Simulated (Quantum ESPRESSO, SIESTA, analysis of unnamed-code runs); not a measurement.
# ZrO2 (P2_1/c):N_O, a ladder of methods on one cell (SIESTA)

Question: at which Fermi levels does N_O in ZrO2 (P2_1/c) change its charge, and how much of the answer depends on the k-points? The model is a cell of 96 host atoms with 1 O taken out and 1 N put in.

Main program and level: SIESTA 5.4.2; SIESTA numerical-orbital DFT, PBEsol, DZP basis, PseudoDojo 0.4.1 potentials converted to PSML; charged supercells in a uniform background, point-charge correction with alignment at far sites.

### Step 1. Set-up

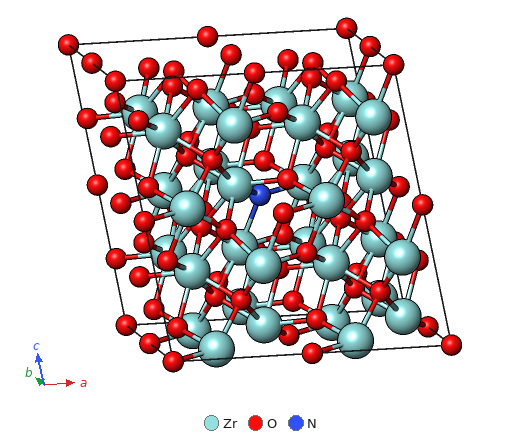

Start, viewed from a free direction; zirconium light teal, oxygen red, nitrogen blue. Bonds to atoms that aren't drawn are left out. Some periodic images of atoms are drawn too.

The cell holds 96 atoms: 32 Zr, 63 O and 1 N. Cell: a = 10.318 Å, b = 10.502 Å, c = 10.601 Å, α = 90.0°, β = 99.5°, γ = 90.0°. It derives from ZrO2 (space group P2_1/c). Nearest the centre at fractional (0.463, 0.423, 0.583): N24 at 0.00 Å, Zr14 at 2.07 Å, Zr88 at 2.07 Å, Zr1 at 2.17 Å, O10 at 2.55 Å, O77 at 2.60 Å, O23 at 2.83 Å, O11 at 2.83 Å.

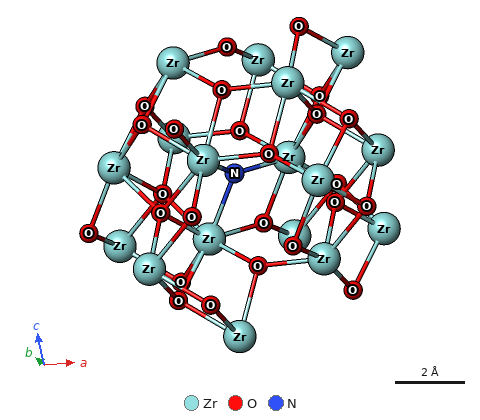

The atoms within 5 Å of the centre.

Known beforehand: the electronic dielectric constant, principal values (4.97, 5.42, 5.43), and the static one, principal values (16.75, 21.22, 23.28), from a response run on this crystal (DFPT, PBEsol, Quantum ESPRESSO) at that run's own cell.

The cell's shortest repeat is 10.3 Å.

The primitive cell was relaxed at this level beforehand, to 141.63 Å³.

The defect-free supercell was relaxed beforehand, from displaced atoms: they ended at most 0.01 Å from the sites they started about, so the symmetric structure holds.

### Step 2. Band edges

Levels are counted from the valence top, which comes from the unit cell, dense mesh; the energy of the host comes from the defect-free supercell at the defects' own k-points, so that the host's part of the sampling error cancels.

host.fdf reads:

```
SystemName                      ZrO2
SystemLabel                     host
NumberOfSpecies                 2
NumberOfAtoms                   12
%block ChemicalSpeciesLabel
  1   40 Zr
  2    8 O
%endblock ChemicalSpeciesLabel
LatticeConstant                 1.0 Ang
%block LatticeVectors
     5.159161000    -0.000001000     0.000524000
    -0.000001000     5.251008000     0.000002000
    -0.874208000     0.000002000     5.227891000
%endblock LatticeVectors
AtomicCoordinatesFormat         Fractional
%block AtomicCoordinatesAndAtomicSpecies
     0.722101366     0.957508947     0.790158920  1
     0.722102136     0.542493202     0.290158217  1
     0.277897476     0.457506989     0.709841783  1
     0.277896987     0.042493529     0.209841655  1
     0.074768961     0.154814734     0.834546189  2
     0.074769196     0.345186563     0.334546212  2
     0.552396510     0.258023130     0.017318844  2
     0.447602959     0.758023123     0.482681437  2
     0.552396298     0.241977448     0.517318754  2
     0.447602941     0.741977442     0.982681347  2
     0.925230578     0.654814389     0.665453597  2
     0.925230231     0.845186218     0.165453620  2
%endblock AtomicCoordinatesAndAtomicSpecies
%block kgrid.MonkhorstPack
    6   0   0  0.00
    0   6   0  0.00
    0   0   6  0.00
%endblock kgrid.MonkhorstPack
XC.Functional                   GGA
XC.Authors                      PBEsol
PAO.BasisSize                   DZP
PAO.EnergyShift                 0.005 Ry
Mesh.Cutoff                     300 Ry
OccupationFunction              FD
ElectronicTemperature           0.01 eV
MaxSCFIterations                150
SCF.MustConverge                true
SCF.Mixer.Method                Pulay
SCF.Mixer.Weight                0.2
SCF.Mixer.History               10
SCF.DM.Tolerance                1.0e-4
SCF.H.Tolerance                 1.0e-3 eV
WriteForces                     true
Charge.Mulliken                 end
```

The run is started by

```bash
$ OMP_NUM_THREADS=1 siesta host.fdf > host.out
```

The program printed:

```text
Version         : 5.4.2

                           ***********************
                           *  WELCOME TO SIESTA  *
                           ***********************

[...]
reinit: Reading from file host.fdf

reinit: -----------------------------------------------------------------------
reinit: System Name: ZrO2
reinit: -----------------------------------------------------------------------
reinit: System Label: host
reinit: -----------------------------------------------------------------------

initatom: Reading input for the pseudopotentials and atomic orbitals ----------
Species number:   1 Atomic number:   40 Label: Zr
Species number:   2 Atomic number:    8 Label: O

[... pseudopotential checks and orbital generation ...]

prinput: Basis input

PAO.BasisType split

%block ChemicalSpeciesLabel
    1   40 Zr                      # Species index, atomic number, species label
    2    8 O                       # Species index, atomic number, species label
%endblock ChemicalSpeciesLabel

%block PAO.Basis                 # Define Basis set
# WARNING: This information might be incomplete!
[...]
siesta:       Hartree =    1640.907803
siesta:         Exch. =   -1834.687197
siesta:         Corr. =    -150.935496
siesta:   Exch.-corr. =   -1985.622693
siesta:  Ion-electron =   -7472.853364
siesta:       Ion-ion =   -5272.724637
siesta:         Total =   -9115.595421
siesta:         Fermi =      -5.909831
[...]
siesta: Stress tensor (static) (eV/Ang**3):
siesta:     0.000509   -0.000001   -0.000307
siesta:    -0.000001   -0.000001    0.000001
siesta:    -0.000307    0.000001    0.000420
[...]
siesta: Cell volume =        141.630132 Ang**3
[...]
siesta: Pressure (static):
siesta:                Solid            Molecule  Units
siesta:          -0.00000337         -0.00000337  Ry/Bohr**3
siesta:          -0.00030923         -0.00030972  eV/Ang**3
siesta:          -0.49543609         -0.49623098  kBar
[...]
mulliken: Qtot =       96.000

Mulliken Atomic Populations:
Atom #   charge [q] valence [e]  Species
     1     1.522189   10.477811  Zr
     2     1.522188   10.477812  Zr
     3     1.522188   10.477812  Zr
     4     1.522189   10.477811  Zr
     5    -0.706520    6.706520  O
     6    -0.706519    6.706519  O
     7    -0.815670    6.815670  O
[...]
11    -0.706520    6.706520  O
    12    -0.706519    6.706519  O
 Total     0.000000

Job completed
```

Wall time 88 s (1 MPI rank of Arm Neoverse V2, shared host); peak memory 0.35 GiB.

The gap at this level is 3.29 eV.

Test of the sampling: at one point at (¼, ¼, ¼) the host's energy lies under 1 meV an atom below its value on the primitive cell's dense mesh, close enough for the relaxations.

(Continued in part 2 of 3.)

[Logs are printed without paths, hosts, clocks, repeated set-up lines and the standing remarks that a program may print on its own settings, such as how far it seeks lower states.]

[Hosts, paths, dates, database ids (printed as entryN), source tags and the programs' standing remarks are cut or masked in the printed files.]

[For some hosts the program warned that the k-mesh of the response run may be too coarse for force constants and the static dielectric constant; such warnings are not shown here.]

[Charge tables in the logs are Mulliken or Hirshfeld populations, whose sizes and signs can differ; where basis functions stand at a vacancy, SIESTA counts their charge against the missing atom's valence.]

[In relaxation paths of CP2K, step 0 can be the structure after the first move, since the trajectory file begins there, and the last row can be the final structure solved once more.]

[This study's Quantum ESPRESSO runs used version 7.5.]
